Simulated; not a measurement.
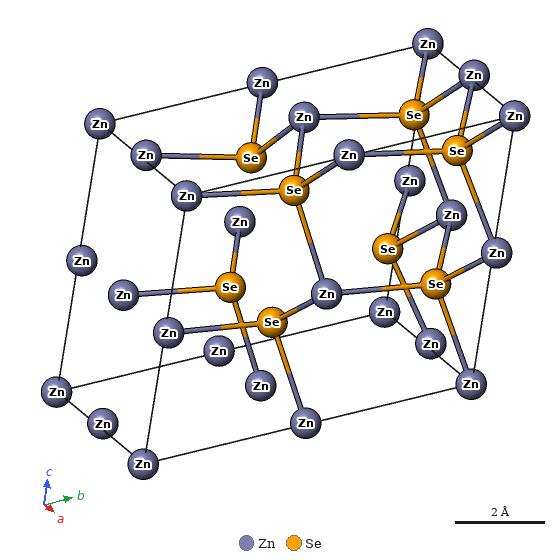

An orthographic ball-and-stick view of the structure, slightly off an axis. The edges of the supercell are marked. The host is ZnSe, in a cell of 16 sites, and the cell carries a charge of -1.

Spot the defect.

A zinc vacancy. Around the empty site lie four Se at about 2.4 Å.

Method used: DFT PBE, scalar-relativistic, plane waves, PAW. It ran with a cutoff energy of 420 eV, a 2×2×2 grid in reciprocal space, Gaussian smearing of 0.01 eV, collinear spins.

Is there a net spin in the supercell?

Yes, a net moment of 0.2 μB per cell in this solution, though bands are partly filled on the k-mesh, so it needn't be a moment of the defect.

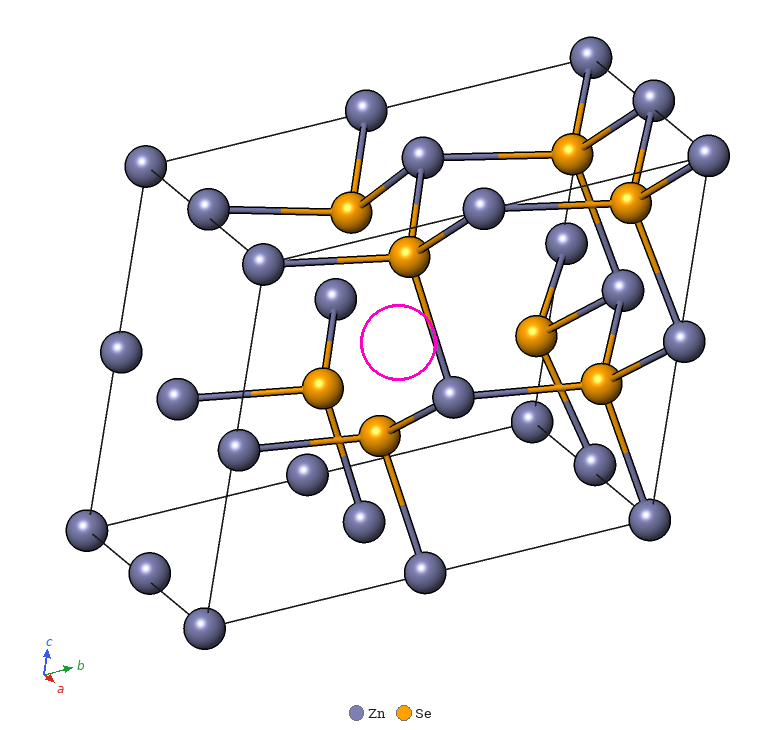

The same cell with a ring at the defect's site.

The atoms were relaxed in the host's cell with the program, DFT PBE, scalar-relativistic, plane waves, PAW.

Timing: the PBE relaxation behind this (15 atoms in its input) took 6.9 min on 4 threads of AMD EPYC (Zen 3), with a peak memory of 1.7 GiB. The machine was shared with other jobs. The program was a development build.
